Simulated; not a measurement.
# Vibrational spectrum of crystalline Mg

Mg, cubic, space group Fm3̄m (No. 225), a = 4.493 Å. The phonons were computed with PBEsol from force constants that density-functional perturbation theory gave on 4 × 4 × 4 wavevectors (a plane-wave cutoff of 420 eV and 16 × 16 × 16 k-points), at the computed lattice constants. The density of states is smoothed a little.

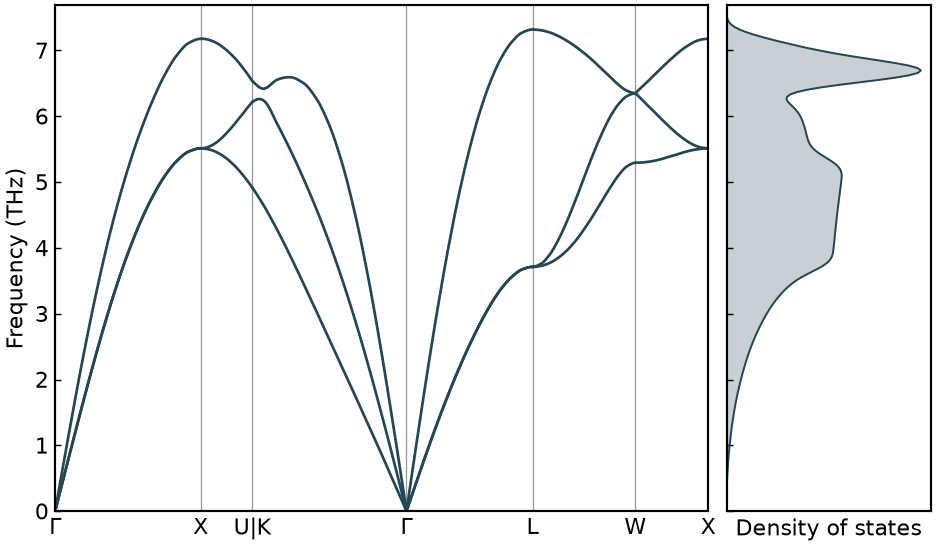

## Read from the plot

1. How many atoms does the primitive cell hold, judging by the number of branches?
2. Which of the acoustic branches coincide along a line from Γ?
3. What do the slopes of the acoustic branches at Γ tell?
4. What is the highest frequency on the path, in THz and in cm⁻¹?

## Answers

1. One: there are 3 branches, three for each atom.
2. Along Γ–X, for example, the two lowest branches coincide: they are the transverse acoustic pair, which reaches 5.51 THz at X.
3. The slopes of the acoustic branches next to Γ give speeds of sound towards X of 3.9 km/s for the two transverse waves and 5.6 km/s for the longitudinal one.
4. 7.32 THz, which is 244 cm⁻¹.

This is not the usual form of Mg, which has the space group P6₃/mmc.

Run time: 43 s on 2 threads of AMD EPYC 9R45 (Zen 5), shared host (DFPT phonons, PBEsol, Mg, 1 atom, k-mesh 16×16×16, cutoff 420 eV, q-mesh 4×4×4).
